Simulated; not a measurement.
System: YbCd$_{2}$Sb$_{2}$.

```
Cd Sb Yb
1.0
     4.73374    0.00000    0.00000
    -2.36687    4.09954    0.00000
     0.00000    0.00000    7.49511
Cd Sb Yb
2 2 1
Direct
  0.33333 0.66667 0.36707
  0.66667 0.33333 0.63293
  0.33333 0.66667 0.76902
  0.66667 0.33333 0.23098
  0.00000 0.00000 0.00000
```

Space group P-3m1; a structure from a database of computed crystals, not necessarily the ambient phase; computed without spin polarisation; no Hubbard U on the f states and no spin–orbit coupling.

Theory: DFT PBE, scalar-relativistic, plane waves, PAW.

> What will maps of the valence pseudo-density and electron localisation function show?

Cd–Sb (2.92 Å): ρ at the midpoint is about 0.27 e/Å³; the ELF is about 0.45 at the midpoint (no shared electron pair shows on this line).
Yb–Sb (3.24 Å): the density is about 0.17 e/Å³ at the midpoint; the ELF peaks at about 0.65 in the valence shell of Sb, 1.4 Å from its nucleus, and drops to about 0.10 between the two atoms.
Cd–Sb (3.01 Å): ρ is about 0.23 e/Å³ halfway; the ELF is about 0.40 at the midpoint (no localised pair shows between them).

> Metal or insulator at this level of theory?

It is gapless in this calculation (a metal or semimetal).

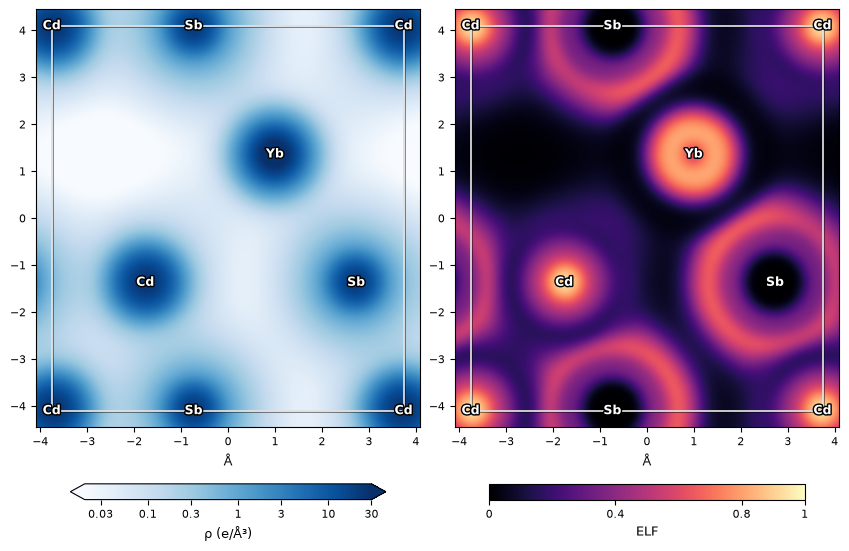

Computed valence pseudo-density and electron localisation function on the (110) plane of the conventional cell, in this order. 

In a PAW calculation such maps are meaningful between the atoms, not at the nuclei.

The PBE cell relaxation behind this (5 atoms in its input) took 9 s (wall time) on 8 threads of Arm Neoverse V2, with a peak memory of 0.85 GiB. Launch command: `dft run input.yaml --threads 8 --pin off --max-ram 14336MiB --backend cpu --events-out ev --progress --plain --runs-dir out`. The host was shared, and the program was a development build.
